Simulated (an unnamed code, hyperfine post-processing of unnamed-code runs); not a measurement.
# Fermi-contact shifts in MnO2

How far does Mn shift the 17O resonances of MnO2 at 330 K?

Calculated with the unnamed code; DFT, PBEsol+U, plane-wave PAW, default files (PAW set soft_2), collinear spin, scalar-relativistic.

## Step 1: The structure

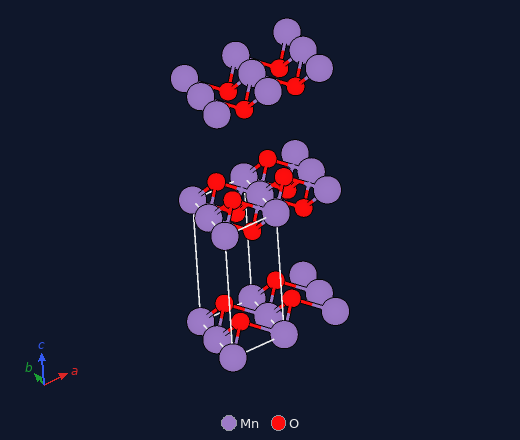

The cell as given, slightly off an axis (manganese light purple, oxygen red). 2×1×2 cells are drawn. Bonds to atoms that aren't drawn are left out. Some periodic images of atoms are drawn too.

The cell is a computed entry of the Materials Project; it need not be the form that is stable at ambient conditions. The run's cell holds 6 atoms, a multiple of the primitive cell, so that one ion can be reversed against another. The atoms were relaxed beforehand at this level of theory at fixed cell, with all moments parallel.

## Step 2: The ferromagnetic state

With all Mn moments parallel, the spin density at each nucleus is that of the fully magnetised paramagnet. A Hubbard U holds the open shell closer to the ion than the plain functional does, which changes how much spin reaches the ligands.

input.yaml

```yaml
crystal:
  lattice:
    - [-1.42843484, 2.47412172, 0.0]
    - [-5.71373936, 0.0, 0.0]
    - [-1.42843484, 0.82470724, 4.58393153]
  atoms:
    - { symbol: Mn, position: [0.0, 0.0, 0.0], spin: 3.0 }
    - { symbol: Mn, position: [0.0, 0.5, 0.0], spin: 3.0 }
    - { symbol: O, position: [0.2640078175, 0.1320041032, 0.2079761587] }
    - { symbol: O, position: [0.2640078175, 0.6320041032, 0.2079761587] }
    - { symbol: O, position: [0.7359921825, 0.3679958968, 0.7920238413] }
    - { symbol: O, position: [0.7359921825, 0.8679958968, 0.7920238413] }
magnetization:
  spin_polarized: true
kpoints:
  mp_grid: { grid: [9, 9, 9] }
scf:
  lower_state_search: "off"
  occupations: { method: fermi_dirac, width: 0.02 }
hamiltonian:
  xc: pbesol
  hubbard: [{ species: Mn, l: d, u_eff: 3.9 }]
output:
  efg:
    contact_densities: true
    quadrupole_moments_barn: { Mn: 0.33, O: -0.02558 }
  forces: false
  write_density: true
  write_potential: true
  elf: true
  volumetric_format: npy
```

Command:

```sh
$ dft run input.yaml --threads 4 --pin off --max-ram 8192MiB --backend cpu --events-out ev --progress --plain --runs-dir out
```

Numbers of over 12 decimals in the logs are rounded to 6 here.

What it wrote:

```text
[a pick of lines, long numbers rounded; other set-up, energy and force rows are left out]
Functional definition: PBEsol
Crystal: 6 atoms, lattice volume = 64.801 Å³
Basis set: ecut = 420 eV, 1281 PW (Γ)
Symmetry: 8 space group operations
Magnetic group: BNS 166.97 (UNI 1327), of the structure as read, at distance tolerance 4.0e-5 Å
k-points: 205 of 729
Functional: x = pbesol(κ = 0.804, μ = 0.123457), c = pbesol(β = 0.046)
SCF iter   1: F=—  HF=-9978.724322 eV  |F-HF|=—  |Δ(HF+E_count)|=         —  Δρ=1.52e-1 (↑1.52e-1 ↓1.04e-1)  dr2=4.59e1  dr2_m=6.17e-1  M=5.743 μB ∫|m|=6.094 μB  β_m=0.30  ethr=3.10e-3  ⟨swp⟩=6.4  Hψ=58019  notcnv=0
preconditioner: auto → Kerker (q_TF=auto, 2.647 Å⁻¹)  [metal: Δε(μ)=0.008 eV  Ē_g=10.525 eV  σ=0.020 eV  W_gap=0.10  n_scr=18 (ndim 8)  ℏωp=28.4 eV  f_vac=0.069  D(μ)=2.70/eV (n_scr^D=26)]
SCF iter   2: F=—  HF=-9975.015452 eV  |F-HF|=—  |Δ(HF+E_count)|=    3.71e0  Δρ=7.02e-2 (↑4.06e-2 ↓7.02e-2)  dr2=3.39e0  dr2_m=8.57e-1  M=6.000 μB ∫|m|=6.980 μB  β_m=0.30  ethr=3.10e-3  ⟨swp⟩=3.1  Hψ=35034  notcnv=0  defer=793
preconditioner: auto → Resta (q_TF=auto, 2.647 Å⁻¹)  ε∞=7.1  [insulator: Δε(μ)=1.205 eV  Ē_g=11.542 eV  σ=0.020 eV  W_gap=1.00  n_scr=18 (ndim 8)  ℏωp=28.4 eV  f_vac=0.058  D(μ)=0.00/eV (n_scr^D=0)  ε∞_Penn≈7.1]
SCF iter   3: F=—  HF=-9975.156161 eV  |F-HF|=—  |Δ(HF+E_count)|=   1.41e-1  Δρ=3.55e-2 (↑3.43e-2 ↓3.55e-2)  dr2=1.19e0  dr2_m=5.35e-1  M=6.000 μB ∫|m|=7.017 μB  β_m=0.43  ethr=3.10e-3  ⟨swp⟩=3.4  Hψ=29602  notcnv=0  defer=814
SCF iter   4: F=—  HF=-9975.506756 eV  |F-HF|=—  |Δ(HF+E_count)|=   3.51e-1  Δρ=2.66e-2 (↑1.64e-2 ↓2.66e-2)  dr2=7.00e-1  dr2_m=9.94e-2  M=6.000 μB ∫|m|=7.014 μB  β_m=0.53  ethr=2.20e-3  ⟨swp⟩=2.7  Hψ=20803  notcnv=0  defer=813
SCF iter   5: F=—  HF=-9975.595849 eV  |F-HF|=—  |Δ(HF+E_count)|=   8.91e-2  Δρ=6.40e-3 (↑6.40e-3 ↓3.32e-3)  dr2=5.40e-2  dr2_m=4.48e-3  M=6.000 μB ∫|m|=7.002 μB  β_m=0.77  ethr=1.30e-3  ⟨swp⟩=3.0  Hψ=27088  notcnv=0  defer=813
SCF iter   6: F=—  HF=-9975.604581 eV  |F-HF|=—  |Δ(HF+E_count)|=   8.73e-3  Δρ=2.53e-3 (↑1.66e-3 ↓2.53e-3)  dr2=1.37e-2  dr2_m=1.92e-4  M=6.000 μB ∫|m|=6.950 μB  β_m=0.88  ethr=9.99e-5  ⟨swp⟩=2.3  Hψ=23619  notcnv=0  defer=813
SCF iter   7: F=—  HF=-9975.606485 eV  |F-HF|=—  |Δ(HF+E_count)|=   1.90e-3  Δρ=6.70e-4 (↑5.47e-4 ↓6.70e-4)  dr2=1.21e-3  dr2_m=3.30e-5  M=6.000 μB ∫|m|=6.929 μB  β_m=0.89  ethr=2.54e-5  ⟨swp⟩=2.5  Hψ=22282  notcnv=0  defer=812
SCF iter   8: F=—  HF=-9975.606904 eV  |F-HF|=—  |Δ(HF+E_count)|=   4.19e-4  Δρ=3.70e-4 (↑3.70e-4 ↓1.76e-4)  dr2=7.79e-5  dr2_m=2.35e-5  M=6.000 μB ∫|m|=6.917 μB  β_m=0.88  ethr=2.24e-6  ⟨swp⟩=2.1  Hψ=24375  notcnv=0  defer=812
SCF iter   9: F=—  HF=-9975.606979 eV  |F-HF|=—  |Δ(HF+E_count)|=   7.43e-5  Δρ=1.87e-4 (↑1.87e-4 ↓9.96e-5)  dr2=3.97e-5  dr2_m=1.34e-6  M=6.000 μB ∫|m|=6.913 μB  β_m=0.94  ethr=1.44e-7  ⟨swp⟩=2.1  Hψ=21566  notcnv=0  defer=812
SCF iter  10: F=—  HF=-9975.606981 eV  |F-HF|=—  |Δ(HF+E_count)|=   2.32e-6  Δρ=2.26e-5 (↑1.50e-5 ↓2.26e-5)  dr2=5.07e-7  dr2_m=4.86e-8  M=6.000 μB ∫|m|=6.912 μB  β_m=0.97  ethr=7.34e-8  ⟨swp⟩=2.3  Hψ=20391  notcnv=0  defer=812
SCF iter  11: F=-9975.606981 eV  HF=-9975.606981 eV  |F-HF|=6.89e-8  |Δ(HF+E_count)|=   4.10e-7  Δρ=1.05e-5 (↑1.05e-5 ↓2.53e-6)  dr2=9.09e-8  dr2_m=1.18e-8  M=6.000 μB ∫|m|=6.912 μB  ethr=1.85e-10  ⟨swp⟩=10.3  Hψ=53715  notcnv=0
SCF 1 converged in 11 iterations: F = -9975.606981 eV  dr2 = 9.09e-8
SCF converged after 11 iterations
Magnetization: 6.0000 μB (30.0000 up, 24.0000 down)
Absolute magnetization: 6.9151 μB (∫|ρ↑−ρ↓|, with the PAW one-centre terms)
Per-site moments (μB) at R_I (Å): [(2.762009, 0.785857), (2.762009, 0.785857), (-0.097795, 0.785857), (-0.097795, 0.785857), (-0.097795, 0.785857), (-0.097795, 0.785857)]
Free energy (F): -9975.606981 eV
Fermi energy:    8.231285 eV
--- PAW observables at the nuclei: V_zz in 10²¹ V/m², potentials from the cell's mean, atoms counted from 1 ---
  atom   1  Mn V_zz =    +1.842786   η = 0.0003   by run symmetry: allowed   C_q = +14.7043 MHz
            electrostatic potential = -3025.564540 V   contact ρ = 87598.023279 e/Å³   contact ρ_s (e/Å³): all electrons -1.013689, valence +6.030797
  atom   2  Mn V_zz =    +1.842786   η = 0.0003   by run symmetry: allowed   C_q = +14.7043 MHz
            electrostatic potential = -3025.564540 V   contact ρ = 87598.023279 e/Å³   contact ρ_s (e/Å³): all electrons -1.013689, valence +6.030797
  atom   3  O  V_zz =    -3.023124   η = 0.0001   by run symmetry: allowed   C_q = +1.8699 MHz
            electrostatic potential = -622.155136 V   contact ρ = 2145.601689 e/Å³   contact ρ_s (e/Å³): all electrons +0.305975, valence +0.112277
  atom   4  O  V_zz =    -3.023124   η = 0.0001   by run symmetry: allowed   C_q = +1.8699 MHz
            electrostatic potential = -622.155136 V   contact ρ = 2145.601689 e/Å³   contact ρ_s (e/Å³): all electrons +0.305975, valence +0.112277
  atom   5  O  V_zz =    -3.023124   η = 0.0001   by run symmetry: allowed   C_q = +1.8699 MHz
            electrostatic potential = -622.155136 V   contact ρ = 2145.601689 e/Å³   contact ρ_s (e/Å³): all electrons +0.305975, valence +0.112277
  atom   6  O  V_zz =    -3.023124   η = 0.0001   by run symmetry: allowed   C_q = +1.8699 MHz
            electrostatic potential = -622.155136 V   contact ρ = 2145.601689 e/Å³   contact ρ_s (e/Å³): all electrons +0.305975, valence +0.112277
--- Band table (eV; the first three rows and the last of 410) ---
  k-point 0 ↑: bands = ["-73.8433", "-73.8251", "-42.7646", "-42.6389", "-42.6139", "-42.6018", "-42.6018", "-42.5871", "-11.5349", "-9.9111", "-9.5769", "-9.0961", "0.0576", "0.5412", "1.3747", "1.3747", "2.2720", "2.5982", "3.4310", "3.6231", "3.6231", "4.0889", "4.6786", "5.2103", "5.8365", "5.9255", "6.5530", "6.7104", "6.7104", "7.0189", "9.6665", "10.3689", "10.5777", "10.5777", "14.9747", "18.0298"]
  k-point 1 ↑: bands = ["-73.8433", "-73.8251", "-42.7646", "-42.6389", "-42.6139", "-42.6018", "-42.6018", "-42.5871", "-11.5214", "-9.9060", "-9.5811", "-9.1214", "0.0403", "0.6025", "1.3756", "1.3756", "2.2772", "2.6174", "3.4072", "3.6245", "3.6245", "4.0891", "4.6919", "5.1978", "5.8063", "5.9687", "6.4377", "6.7040", "6.7040", "7.0254", "9.6995", "10.3808", "10.5814", "10.5814", "15.1368", "18.0239"]
  k-point 2 ↑: bands = ["-73.8434", "-73.8251", "-42.7646", "-42.6389", "-42.6139", "-42.6018", "-42.6018", "-42.5871", "-11.4862", "-9.8925", "-9.5925", "-9.1859", "-0.0029", "0.7639", "1.3779", "1.3779", "2.2903", "2.6730", "3.3393", "3.6281", "3.6281", "4.0897", "4.7250", "5.1662", "5.7677", "6.0410", "6.1607", "6.6877", "6.6877", "7.0262", "9.7847", "10.4107", "10.5905", "10.5905", "15.5823", "17.9789"]
  k-point 204 ↓: bands = ["-70.2966", "-70.2929", "-39.3619", "-39.3548", "-39.3037", "-39.2701", "-39.0185", "-39.0124", "-10.0797", "-9.8103", "-9.6151", "-9.5971", "2.6323", "2.6647", "2.7859", "3.0275", "3.5315", "3.7969", "4.6377", "4.8404", "4.9966", "5.1851", "5.6001", "6.4110", "10.6385", "10.6724", "10.8829", "10.9199", "10.9442", "11.1412", "11.8548", "12.0133", "12.0746", "12.1541", "19.6238", "20.5801"]
Occupation matrices written to <dir>
```

Elapsed: 17 s, on 4 threads of Arm Neoverse V2, shared host; peak memory 1 GiB; 66 s of CPU time.

The cell holds 6.00 μB on 2 Mn, so S = 1.50. The contact field is B = (2μ₀/3) μB ρ_s, 7.769 T for 1 e/Å³, and A_iso = γB/(2πS) sums over all ions. The valence part leaves out the polarisation of the shells that the files keep in the core (H has none; for Li and Na most or all inner electrons count as valence):

```
site  atom  atoms in cell               links to Mn  field (T)  valence part (T)  A_iso (MHz)
   O     3              4  bonded to 3 Mn at 1.91 Å       2.38             0.872        -9.15
```

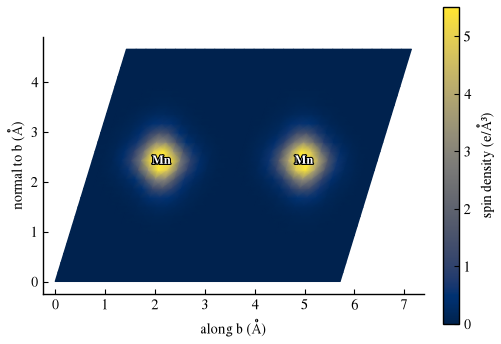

Spin density in the bc plane at fractional x = 0.000, with atoms of Mn within 0.2 Å of it. The map starts off the cell's origin, so that atoms lie inside it.

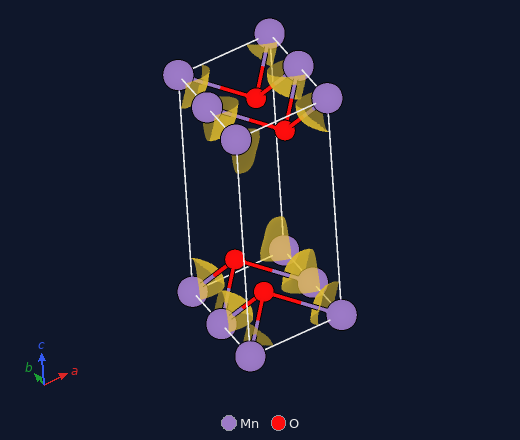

Surface of spin density = 0.49 e/Å³, which holds about 70 % of the integral of its size. Bonds to atoms that aren't drawn are left out.

## Step 3: One ion reversed at a time

Above the ordering point the moments are not free: their couplings set the Weiss constant, which scales every shift. Reversing one ion measures these couplings, and shows at once how much of each shift that ion sends.

input.yaml, the sections that differ from step 2:

```yaml
crystal:
  lattice:
    - [-1.42843484, 2.47412172, 0.0]
    - [-5.71373936, 0.0, 0.0]
    - [-1.42843484, 0.82470724, 4.58393153]
  atoms:
    - { symbol: Mn, position: [0.0, 0.0, 0.0], spin: -2.8 }
    - { symbol: Mn, position: [0.0, 0.5, 0.0], spin: 2.8 }
    - { symbol: O, position: [0.2640078175, 0.1320041032, 0.2079761587] }
    - { symbol: O, position: [0.2640078175, 0.6320041032, 0.2079761587] }
    - { symbol: O, position: [0.7359921825, 0.3679958968, 0.7920238413] }
    - { symbol: O, position: [0.7359921825, 0.8679958968, 0.7920238413] }
output:
  efg:
    contact_densities: true
    quadrupole_moments_barn: { Mn: 0.33, O: -0.02558 }
  forces: false
# magnetization, kpoints, scf, hamiltonian: as in step 2
```

What it wrote:

```text
[a pick of lines, long numbers rounded; other set-up, energy and force rows are left out]
[...]
atom   1  Mn V_zz =    +1.464127   η = 0.3754   by run symmetry: allowed   C_q = +11.6828 MHz
[...]
atom   2  Mn V_zz =    +1.464127   η = 0.3754   by run symmetry: allowed   C_q = +11.6828 MHz
[...]
atom   3  O  V_zz =    -3.370086   η = 0.0296   by run symmetry: allowed   C_q = +2.0845 MHz
[...]
atom   4  O  V_zz =    -3.370086   η = 0.0296   by run symmetry: allowed   C_q = +2.0845 MHz
[...]
atom   5  O  V_zz =    -3.370086   η = 0.0296   by run symmetry: allowed   C_q = +2.0845 MHz
[...]
atom   6  O  V_zz =    -3.370086   η = 0.0296   by run symmetry: allowed   C_q = +2.0845 MHz
[...]
Occupation matrices written to <dir>
```

It took 14 s on 4 threads; peak memory 0.98 GiB.

The parallel state has -9975.6070 eV at zero smearing. Each flip reverses one ion with all its periodic images. It gives an energy and, by half the change of the contact field, the share of that set of ions in each shift at 330 K (ppm; atoms of one site can get unlike shares):

```
atom reversed  energy (eV)  change (meV)            O
          Mn1   -9975.4957         111.2  2870 / 5200
```

In mean-field theory Θ = ΔE (S + 1) / (6 S k_B): Θ = 359 K. Couplings between an ion and its own images are missing, and in this cell images lie no farther than 1.2 times the shortest distance between magnetic ions, so couplings that may matter are lost and this Θ is not relied on. Θ = 0 is used for the shifts.

## Step 4: Cost against result

Spin transfer to the ligands hangs on how far the functional delocalises the open shell, so other levels show how much the fields depend on it.

Contact fields (T) with all moments parallel; times on 4 threads of Arm Neoverse V2, shared host. HSE06 ran on a 6×6×6 mesh, against 9×9×9 for the first row. Each level takes the cutoff that its files ask for.

```
              level  moment (μB)  time     O
PBEsol +U Mn 3.9 eV         6.00  17 s  2.38
     LDA +U Mn 5 eV         6.00  23 s  2.12
  r2SCAN +U Mn 1 eV         6.00  43 s  3.07
              HSE06         6.00  84 s  2.09
```

## Step 5: Shifts at temperature

The shift is δ = B · g μB (S + 1) / (3 k_B (T − Θ)) with g = 2; at 330 K and Θ = 0 K one tesla gives 3392 ppm. The anisotropy is a sum over point dipoles on the Mn ions, scaled alike; on atoms bound to Mn, spin in their own p shell adds an anisotropy that this leaves out.

```
site  nucleus  δ_iso (ppm)  reduced anisotropy (ppm)  asymmetry
   O      17O         8060                     -1170       0.00
```

The reduced anisotropy is δ_zz − δ_iso, with zz the principal value farthest from δ_iso. The Weiss constant adds its own doubt: exchange couplings from semilocal functionals with a U can miss even their sign, and a Θ lower by 100 K would lower every shift by 23 %.

## Step 6: A run that failed

One trial run was spoilt on purpose (a U on a shell that isn't there).

input.yaml: that of step 3 with these lines changed.

```diff
@@ -6,4 +6,4 @@
   atoms:
-    - { symbol: Mn, position: [0.0, 0.0, 0.0], spin: -2.8 }
-    - { symbol: Mn, position: [0.0, 0.5, 0.0], spin: 2.8 }
+    - { symbol: Mn, position: [0.0, 0.0, 0.0], spin: 3.0 }
+    - { symbol: Mn, position: [0.0, 0.5, 0.0], spin: 3.0 }
     - { symbol: O, position: [0.2640078175, 0.1320041032, 0.2079761587] }
@@ -19,5 +19,6 @@
   occupations: { method: fermi_dirac, width: 0.02 }
+  max_iter: 60
 hamiltonian:
   xc: pbesol
-  hubbard: [{ species: Mn, l: d, u_eff: 3.9 }]
+  hubbard: { sites: [{ species: O, l: f, u_eff: 30.0 }] }
 output:
@@ -26,2 +27,2 @@
     quadrupole_moments_barn: { Mn: 0.33, O: -0.02558 }
-  forces: false
+  forces: true
```

What it wrote:

```text
Error: inconsistent input (hamiltonian.hubbard.sites[].l, hamiltonian.hubbard.sites[].shell): the file of O doesn't list 4f, and it can't be added: PBE doesn't bind the shell 4f of the free atom, whose level lies at +1.15 eV. Type an atom or ion with it (hamiltonian.pseudopotentials.projection_atoms), take another file or name another shell
```

It took 0.11 s on 4 threads; peak memory 0.079 GiB.

The program refused it. It gives no fields.

## Step 7: Outcome

```yaml
spin_of_mn: 1.50
weiss_constant_mean_field_rough_not_used: 359 K
17o_contact_shift_at_330_k_theta_0_k: 8060 ppm
```

At 330 K the Mn moments shift 17O on O by 8060 ppm, scaled with a pure Curie law. No measured Weiss constant is at hand, and the one from single flips is too rough to scale with, so the shifts are given for a pure Curie law; the couplings found are strong, so their size is uncertain by a factor of two or more. The flip reverses only 4 of the 6 nearest couplings; if all are alike and farther ones are small, Θ would be near 538 K, too near or above this temperature for the scaling to hold. Over the levels shown that keep the moment, the field at O runs from 2.09 T (HSE06) to 3.07 T (r2SCAN +U Mn 1 eV). 1 further run of this session (trial settings, or flips that did not finish) is not shown. All this holds only well above the ordering temperature and the strongest exchange, neither of which is computed. The orbital (chemical) shift and the pseudocontact shift from g anisotropy are not included. Couplings this strong may order the moments above this temperature, where no paramagnetic shift is seen. For anions bound to the magnetic ion the point-dipole anisotropy lacks the spin in their own p orbitals, and their lines are broad and relax fast. On O total and valence fields differ by over a quarter of the total (by up to 0.63 times the total); that core part hangs on the functional and on the program's treatment of the cores, and where it exceeds the total neither size nor sign of the shift is settled. The dipole sum is for a spherical crystallite; bulk susceptibility, which broadens real lines, and quadrupolar couplings are left out.

[Logs are printed without paths, hosts, clocks, repeated set-up lines and the standing remarks that a program may print on its own settings, such as how far it seeks lower states.]

[Hosts, paths, dates, database ids (printed as entryN), source tags and the programs' standing remarks are cut or masked in the printed files.]
